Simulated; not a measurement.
# Geometry relaxation of C (part 1 of 2)

- system: C (4 atoms in the cell)
- method: DFT LDA, scalar-relativistic, plane waves, PAW, no spin polarisation

The structure derives from an entry of the Crystallography Open Database. It belongs to a series of runs on one base structure; here: a zone-boundary wave of random shape, sigma 0.02 A; relaxed back. Figures and captions count atoms from 1; the log counts them from 0 in places.

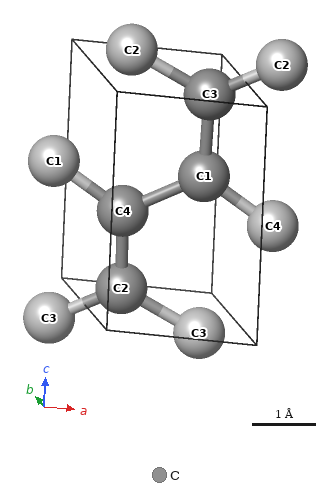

*The structure as given in the input (ball-and-stick view of the cell of the calculation, seen slightly off an axis; neighbours outside the cell are drawn fainter; atoms are numbered from 1 in the order of the input).*

Near neighbours in the crystal (not all of them lie inside the picture): C has 3 C at 1.34 to 1.48 Å.

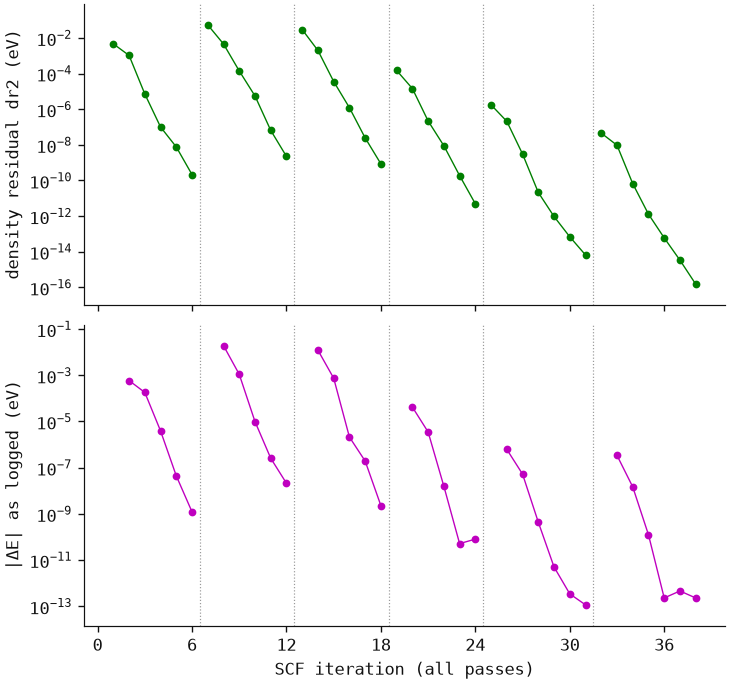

*Convergence of the self-consistent field: density residual dr2 and size of the energy change against the SCF iteration. The dotted lines part the SCF passes of the relaxation: geometry steps, rejected trials and re-solves on a re-selected basis.*

The 6 passes take 6 to 7 iterations each, 38 in all.

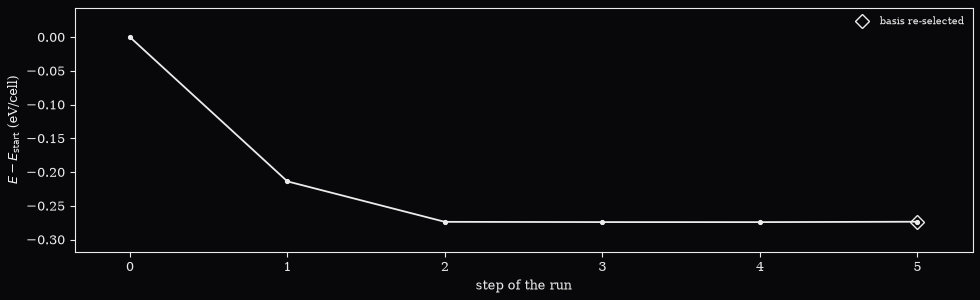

*Progress of the relaxation, step by step (the first geometry is step 0 here and step 1 in the log).*

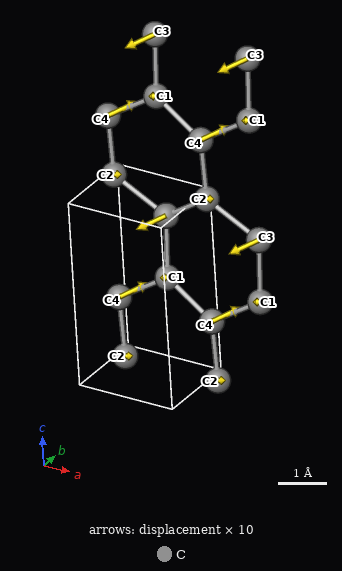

*The starting structure with the displacements (without the part carried along by the change of the cell) as yellow arrows, magnified 10 times (ball-and-stick view of the cell of the calculation, repeated 2 × 1 × 2, seen slightly off an axis).*

After 4 geometry steps the energy has fallen by 0.274 eV per cell of the calculation. The largest force component goes from 3.4 to 0.0041 eV/Å. Pressure: 1.95 GPa at the start and −0.04 GPa at the end. The largest moves relative to the cell, 0.072 Å, are those of C3 and C4. Cell: a stays at 2.445 Å, b 3.595 → 3.585 Å (−0.3 %), c stays at 4.235 Å, α 101.3° → 101.5°. Volume −0.3 %. Distances before and after: C1–C4 1.481 → 1.412 Å, C2–C3 1.345 → 1.412 Å, C1–C3 1.434 → 1.412 Å, C2–C4 1.391 → 1.412 Å. Among the angles that change: C1–C3–C2 116.6° → 120.0°, C1–C4–C2 123.3° → 120.0°, C4–C1–C4 117.9° → 120.0°. The space group (tolerance 0.01 Å) goes from P1 (No. 1) to C2/m (No. 12). A last SCF at the same geometry on a re-selected plane-wave basis shifts the energy by +0.6 meV per cell of the calculation. (Atoms are counted from 1 in the order of the input.)

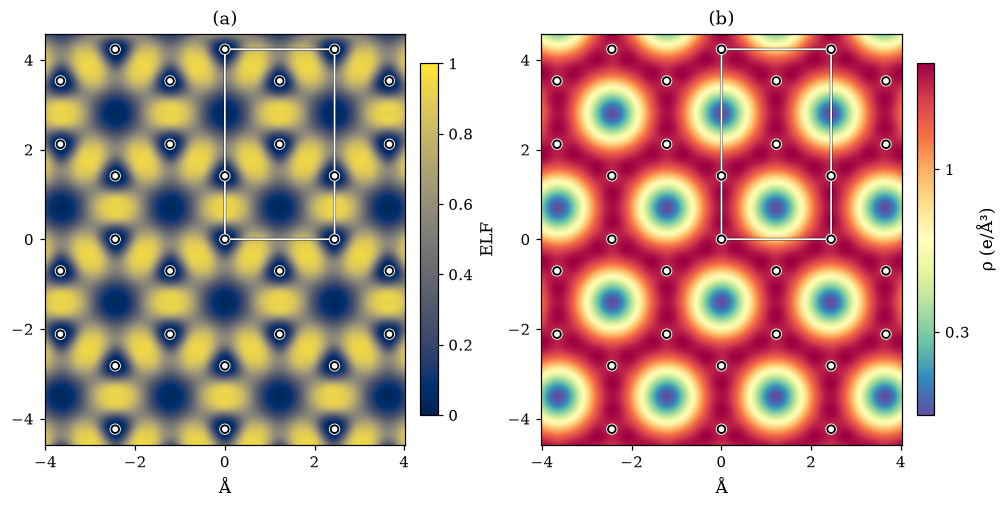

*(a) electron localisation function; (b) valence electron density on the (010) plane of the calculation cell. Circles mark the nuclei in the plane (C).*

C–C (1.41 Å): ρ at the midpoint is about 2.1 e/Å³; the ELF peaks at about 0.95 between the atoms, as expected for localised, shared-pair bonding. Away from the nuclei the density in this plane falls to 0.16 e/Å³ at its lowest. The fields are those of the smooth PAW valence density.

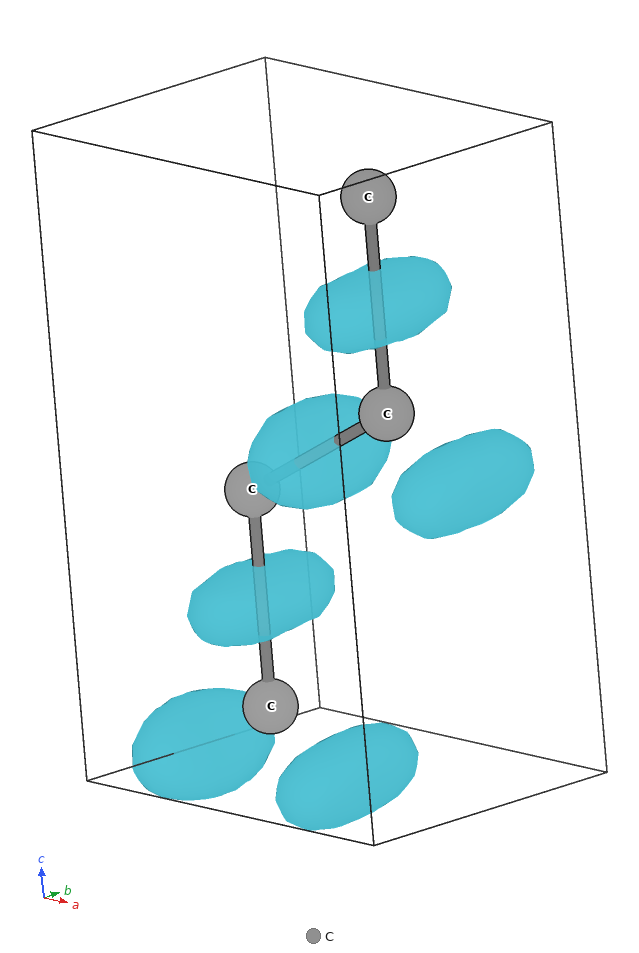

*Isosurface of the electron localisation function at 0.85 (cyan), seen slightly off an axis. Only the valence region is drawn (cores and ρ < 0.01 e/Å³ removed). Sticks mark near contacts. The outline is the calculation cell.*

The ELF exceeds this value in six regions between bonded C–C atoms (shared pairs), counted in one cell of 4 atoms. Along the contacts the grid gives the following. C–C (1.41 Å): the ELF peaks at about 0.95 between the atoms, which marks localised, shared-pair bonding.

The input and output of the run follow.

### Input file
```yaml
crystal:
  lattice:
    - [2.4450254628, 0.0, 0.0]
    - [-1.2225127314, 0.7058180546, 3.305997934]
    - [0.0, -4.2349083274, 0.0]
  atoms:
    - { symbol: C, position: [0.7579352077, 0.5012324029, 0.5841426225] }
    - { symbol: C, position: [0.2417783093, 0.4981946311, 0.0824285499] }
    - { symbol: C, position: [0.7764688546, 0.5157549577, 0.9248971574] }
    - { symbol: C, position: [0.2238176284, 0.4848180083, 0.4085316702] }
basis:
  ecutwfc: 420
kpoints:
  mp_grid: { grid: [12, 12, 6] }
hamiltonian:
  xc: lda
scf:
  occupations: { method: gaussian, width: 0.05 }
output:
  forces: true
  stress: true
  eigenvalues: true
  write_density: true
  write_potential: true
  elf: true
  volumetric_format: npy
relax:
  adjacent_minimum: "off"
  f_tol: 0.01
  max_steps: 80
  cell: { stress_tol: 0.1 }
```

Launch command:
```bash
dft run input.yaml --threads 1 --pin off --max-ram 2560MiB --backend cpu --events-out ev --progress --plain --runs-dir out
```

### What the program printed
```
Engine: dft, x86_64-unknown-linux-gnu
Pseudopotentials: kind: paw
Pseudopotential: C, paw, valence charge 4, recommended cutoff 420 eV (normal), C.paw
Functional definition: SPW92
  exchange = slater_x
  correlation = pw_c
Crystal: 4 atoms, lattice volume = 34.232 Å³
Basis set: ecut = 420 eV, 655 PW (Γ)
Bands: 12, of which v1, the nominal top of the filled ones, is band 8 counted from 1 (7 counted from 0)
Symmetry: 1 space group operations
Space group: P1 (ITA 1), of the structure as read, at distance tolerance 3.2e-5 Å
k-points: 436 of 864 (time reversal used)
Non-local potential: C, projectors of the file, l = 0: 2, l = 1: 2, l = 2: 1
PAW form: soft (Blöchl's): semilocal exchange-correlation on the pseudo side does not see the compensation charge
PAW frozen core: C, regenerated for the run's functional, and the local potential with it (the file was generated under x = pbe(κ = 0.804, μ = 0.2195149727645171), c = pbe(β = 0.06672455060314922))
PAW one-centre angular grid: C, 110 points (default); XC on 64 Gauss nodes
Initial density: superposition of atomic densities (neutral atoms: chi_scale 0, normalization atom), corrected by the library's trained network
Initial wavefunctions: pseudopotential atomic-orbital guess
Functional: x = slater, c = lda
SCF iter   1: F=—  HF=-971.659475 eV  |F-HF|=—  |Δ(HF+E_count)|=         —  Δρ=6.00e-3  dr2=4.64e-3  ethr=1.77e-3  ⟨swp⟩=5.7  Hψ=28945  notcnv=0
preconditioner: auto → none  [insulator: Δε(μ)=0.637 eV  Ē_g=15.590 eV  σ=0.050 eV  W_gap=1.00  n_scr=6 (ndim 8)  ℏωp=25.4 eV  f_vac=0.001  D(μ)=0.00/eV (n_scr^D=0)  ε∞_Penn≈3.7]
SCF iter   2: F=—  HF=-971.658883 eV  |F-HF|=—  |Δ(HF+E_count)|=   5.91e-4  Δρ=2.87e-3  dr2=1.04e-3  ethr=2.90e-5  ⟨swp⟩=1.1  Hψ=8935  notcnv=0
SCF iter   3: F=—  HF=-971.658702 eV  |F-HF|=—  |Δ(HF+E_count)|=   1.81e-4  Δρ=1.41e-4  dr2=7.12e-6  ethr=6.49e-6  ⟨swp⟩=1.2  Hψ=5371  notcnv=0
SCF iter   4: F=—  HF=-971.658698 eV  |F-HF|=—  |Δ(HF+E_count)|=   3.89e-6  Δρ=2.40e-5  dr2=9.98e-8  ethr=4.45e-8  ⟨swp⟩=2.2  Hψ=8461  notcnv=0
iter 5 did not close the SCF: its close was put off for the readings that it lacked (scf_convergence_deferred on its scf_iter line)
SCF iter   5: F=-971.658698 eV  HF=-971.658698 eV  |F-HF|=9.70e-11  |Δ(HF+E_count)|=   4.38e-8  Δρ=7.63e-6  dr2=7.55e-9  ethr=6.24e-10  ⟨swp⟩=2.2  Hψ=8722  notcnv=0
SCF iter   6: F=-971.658698 eV  HF=-971.658698 eV  |F-HF|=5.02e-11  |Δ(HF+E_count)|=   1.21e-9  Δρ=1.08e-6  dr2=2.12e-10  ethr=4.72e-11  ⟨swp⟩=6.0  Hψ=30774  notcnv=0
SCF 1 converged in 6 iterations: F = -971.658698 eV  dr2 = 2.12e-10
  greatest PAW one-centre occupation: 0.678 electrons in one spin orbital (limit 2), on the C atom at site 1 (counted from 0), in its partial waves of l = 0
relax step   1: F+E_penalty+E_count = -971.65869816 eV  Δ(F+E_penalty+E_count) = +0.000e0 eV  max|allowed force component| = 3.402e0 eV/Å  Δτ_max = 0.0000 Å  P = +1.950 GPa  Ω = 34.232 Å³  (6 SCF iters, dr2 threshold 1.00e-7 eV, accepted)
Crystal: 4 atoms, lattice volume = 34.221 Å³
Basis set: ecut = 420 eV, 653 PW (Γ)
Initial density: handed on by an earlier stage of this run
Initial wavefunctions: those handed on with the density
iter 1 solved again at ethr=3.33e-4 eV; its pass at ethr=3.10e-3 eV (dr2=5.33e-2 eV) is discarded
SCF iter   1: F=—  HF=-971.892733 eV  |F-HF|=—  |Δ(HF+E_count)|=         —  Δρ=1.66e-2  dr2=5.37e-2  ethr=3.33e-4  ⟨swp⟩=1.0  Hψ=45583  notcnv=0
preconditioner: auto → none  [insulator: Δε(μ)=0.737 eV  Ē_g=15.630 eV  σ=0.050 eV  W_gap=1.00  n_scr=6 (ndim 8)  ℏωp=25.4 eV  f_vac=0.000  D(μ)=0.00/eV (n_scr^D=0)  ε∞_Penn≈3.6]
SCF iter   2: F=—  HF=-971.873573 eV  |F-HF|=—  |Δ(HF+E_count)|=   1.92e-2  Δρ=6.10e-3  dr2=4.56e-3  ethr=3.33e-4  ⟨swp⟩=2.8  Hψ=9965  notcnv=0
SCF iter   3: F=—  HF=-971.872476 eV  |F-HF|=—  |Δ(HF+E_count)|=   1.10e-3  Δρ=1.25e-3  dr2=1.40e-4  ethr=2.85e-5  ⟨swp⟩=2.4  Hψ=8777  notcnv=0
SCF iter   4: F=—  HF=-971.872486 eV  |F-HF|=—  |Δ(HF+E_count)|=   9.87e-6  Δρ=1.81e-4  dr2=5.53e-6  ethr=8.76e-7  ⟨swp⟩=2.2  Hψ=7566  notcnv=0
iter 5 did not close the SCF: its close was put off for the readings that it lacked (scf_convergence_deferred on its scf_iter line)
SCF iter   5: F=-971.872486 eV  HF=-971.872486 eV  |F-HF|=3.49e-9  |Δ(HF+E_count)|=   2.55e-7  Δρ=2.41e-5  dr2=6.46e-8  ethr=3.46e-8  ⟨swp⟩=2.4  Hψ=8307  notcnv=0
SCF iter   6: F=-971.872486 eV  HF=-971.872486 eV  |F-HF|=8.62e-10  |Δ(HF+E_count)|=   2.10e-8  Δρ=3.53e-6  dr2=2.23e-9  ethr=4.04e-10  ⟨swp⟩=7.3  Hψ=36911  notcnv=0
SCF 2 converged in 6 iterations: F = -971.872486 eV  dr2 = 2.23e-9
  greatest PAW one-centre occupation: 0.672 electrons in one spin orbital (limit 2), on the C atom at site 1 (counted from 0), in its partial waves of l = 0
relax step   2: F+E_penalty+E_count = -971.87248569 eV  Δ(F+E_penalty+E_count) = -2.138e-1 eV  max|allowed force component| = 1.626e0 eV/Å  Δτ_max = 0.0618 Å  P = -0.879 GPa  Ω = 34.221 Å³  energy of the carried Pulay correction = +4.887e-5 eV  (6 SCF iters, dr2 threshold 4.00e-7 eV, accepted)
Crystal: 4 atoms, lattice volume = 34.107 Å³
Basis set: ecut = 420 eV, 643 PW (Γ)
iter 1 solved again at ethr=1.81e-4 eV; its pass at ethr=3.10e-3 eV (dr2=2.90e-2 eV) is discarded
SCF iter   1: F=—  HF=-971.945411 eV  |F-HF|=—  |Δ(HF+E_count)|=         —  Δρ=1.08e-2  dr2=2.92e-2  ethr=1.81e-4  ⟨swp⟩=1.0  Hψ=43421  notcnv=0
preconditioner: auto → none  [insulator: Δε(μ)=0.723 eV  Ē_g=15.714 eV  σ=0.050 eV  W_gap=1.00  n_scr=6 (ndim 8)  ℏωp=25.4 eV  f_vac=0.000  D(μ)=0.00/eV (n_scr^D=0)  ε∞_Penn≈3.6]
SCF iter   2: F=—  HF=-971.933186 eV  |F-HF|=—  |Δ(HF+E_count)|=   1.22e-2  Δρ=3.38e-3  dr2=1.97e-3  ethr=1.81e-4  ⟨swp⟩=2.6  Hψ=9899  notcnv=0
SCF iter   3: F=—  HF=-971.932439 eV  |F-HF|=—  |Δ(HF+E_count)|=   7.48e-4  Δρ=6.13e-4  dr2=3.57e-5  ethr=1.23e-5  ⟨swp⟩=2.7  Hψ=9294  notcnv=0
SCF iter   4: F=—  HF=-971.932441 eV  |F-HF|=—  |Δ(HF+E_count)|=   2.11e-6  Δρ=6.92e-5  dr2=1.21e-6  ethr=2.23e-7  ⟨swp⟩=2.2  Hψ=8501  notcnv=0
iter 5 did not close the SCF: its close was put off for the readings that it lacked (scf_convergence_deferred on its scf_iter line)
SCF iter   5: F=-971.932440 eV  HF=-971.932440 eV  |F-HF|=3.26e-9  |Δ(HF+E_count)|=   1.93e-7  Δρ=1.39e-5  dr2=2.43e-8  ethr=7.57e-9  ⟨swp⟩=2.0  Hψ=7631  notcnv=0
SCF iter   6: F=-971.932440 eV  HF=-971.932440 eV  |F-HF|=5.12e-10  |Δ(HF+E_count)|=   2.25e-9  Δρ=1.97e-6  dr2=8.49e-10  ethr=1.52e-10  ⟨swp⟩=6.7  Hψ=34292  notcnv=0
SCF 3 converged in 6 iterations: F = -971.932440 eV  dr2 = 8.49e-10
  greatest PAW one-centre occupation: 0.671 electrons in one spin orbital (limit 2), on the C atom at site 0 (counted from 0), in its partial waves of l = 0
relax step   3: F+E_penalty+E_count = -971.93244042 eV  Δ(F+E_penalty+E_count) = -5.995e-2 eV  max|allowed force component| = 1.327e-1 eV/Å  Δτ_max = 0.0263 Å  P = +0.346 GPa  Ω = 34.107 Å³  energy of the carried Pulay correction = +5.743e-4 eV  (6 SCF iters, dr2 threshold 4.00e-7 eV, accepted)
Crystal: 4 atoms, lattice volume = 34.123 Å³
Basis set: ecut = 420 eV, 645 PW (Γ)
iter 1 solved again at ethr=9.28e-7 eV; its pass at ethr=3.10e-3 eV (dr2=1.49e-4 eV) is discarded
```

Run time: the LDA cell relaxation behind this (4 atoms in its input) needed 3.6 min of wall time on one thread of Intel Xeon Platinum 8259CL (Skylake/Cascade Lake), with a peak memory of 0.57 GiB. The host was shared, and the program was a development build.
